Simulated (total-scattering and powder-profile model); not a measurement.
# Peak widths in the powder pattern of CdI₂: size and strain

CdI₂ in the trigonal space group P3̄m1; a = 4.292 Å and c = 43.397 Å (computed by DFT). The lines were simulated for X-rays of 0.4592 Å with everything equal but the crystallites: large ones, ones of 100 nm and 8 nm, and ones with a microstrain of 0.2 %. The left panel shows the shape that the simulation gives one line, without its neighbours; the right one shows the widths of all lines.

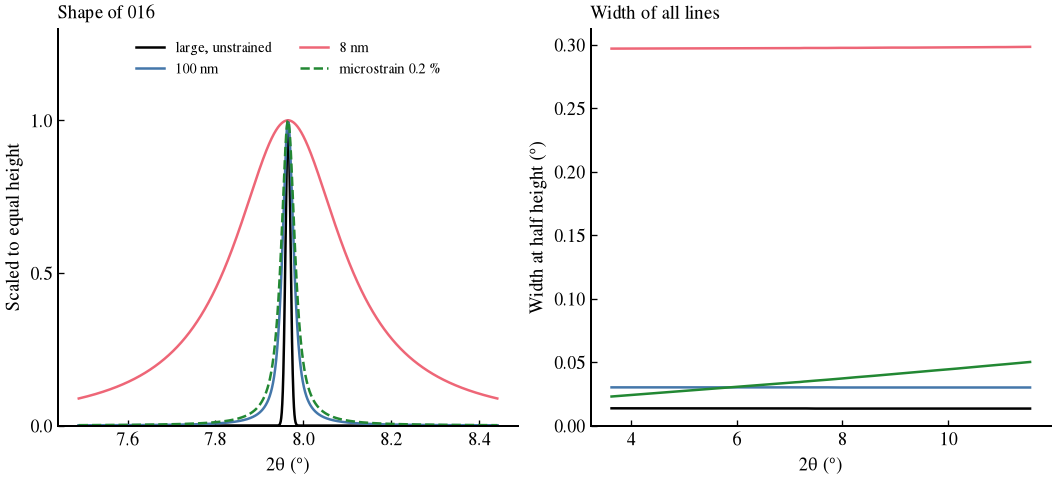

(016) at 8.0° is 0.013° wide for large, unstrained crystallites, which is the instrument's share, and 0.297° for crystallites of 8 nm. Scherrer's formula D = 0.9λ/(β cos θ), with the difference of 0.284° as β, gives 8.4 nm, close to the 8 nm put in. Microstrain, a spread of the lattice constants, broadens lines by 4ε tan θ and so acts most at high angles, while the size broadens them by 1/cos θ, nearly evenly at low angles. That difference tells the two apart.
